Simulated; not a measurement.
# CaO (Lime, Fm-3m): largest Born charge in size, a third of the trace against strain, fitted and tested on a withheld row

System: CaO (Lime, Fm-3m), 1 O and 1 Ca in the cell. From the study “CaO (Lime, Fm-3m): modes against uniaxial strain along [001]”.

Method: DFT PBE, scalar-relativistic, plane waves, PAW; PAW set soft_1. Settings shared by all rows: cutoff 420 eV, 8×8×8 k-mesh. Only the zone centre was solved, so an instability at another wavevector cannot show here.

Stress is positive in compression; energies are extrapolated to zero smearing, and E0 is that at rest; the edges not held and the atoms are relaxed in each cell.

Results; the value marked ? is withheld:

| strain (%) | largest Born charge in size, a third of the trace (e) |
| --- | --- |
| -4 | ? |
| -3 | 2.3577 |
| -2 | 2.3553 |
| -1 | 2.3534 |
| 0 | 2.3518 |
| 1 | 2.3502 |
| 2 | 2.3495 |
| 3 | 2.3483 |
| 4 | 2.3475 |

Fit the rows given and predict the largest Born charge in size, a third of the trace at strain = -4 %.

**Law.** No simple law fixes how Z* follows the strain; it is smooth while the state stays the same, so a cubic is fitted. In symbols, Z* = c0 + c1 x + c2 x² + c3 x³, x in %, with largest Born charge in size, a third of the trace in e.

**Fit.** Least squares on 8 rows gives c0 = 2.35174, c1 = -0.0014595, c2 = 1.4307e-4 and c3 = -1.0859e-5.

| strain (%) | computed | fit | computed − fit |
| --- | --- | --- | --- |
| -3 | 2.3577 | 2.35770 | 0.00000 |
| -2 | 2.3553 | 2.35532 | -0.00002 |
| -1 | 2.3534 | 2.35335 | 0.00005 |
| 0 | 2.3518 | 2.35174 | 0.00006 |
| 1 | 2.3502 | 2.35041 | -0.00021 |
| 2 | 2.3495 | 2.34931 | 0.00019 |
| 3 | 2.3483 | 2.34836 | -0.00006 |
| 4 | 2.3475 | 2.34750 | 0.00000 |

At zero strain Z* changes by -0.0621 % for each percent of strain.

**Prediction.** At strain = -4 % the law predicts 2.36056 e. The computed value is 2.3604 e, 0.00016 below the prediction (under 0.1 % of it). The row lies beyond the fitted rows, so this is an extrapolation. The miss is 1.5 times the rms residual of the fit, 0.00011.

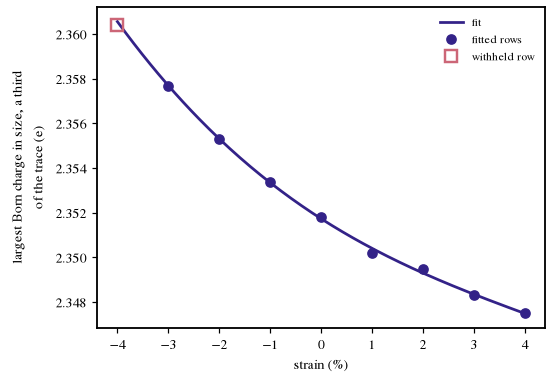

The rows, the fitted law and the withheld row.

Wall times in the study that this comes from, which may hold more runs than are used here (PBE, CaO, 2 atoms, k-mesh 8×8×8, cutoff 420 eV), all on 4 threads of Arm Neoverse V1, shared host:

| run | runs | wall time |
| --- | --- | --- |
| cell relaxation | 10 | 0.95 to 2.8 s each |
| DFPT phonons | 9 | 7.4 to 18 s each |

[Hosts, paths, dates, database ids (printed as entryN), source tags and the programs' standing remarks are cut or masked in the printed files.]
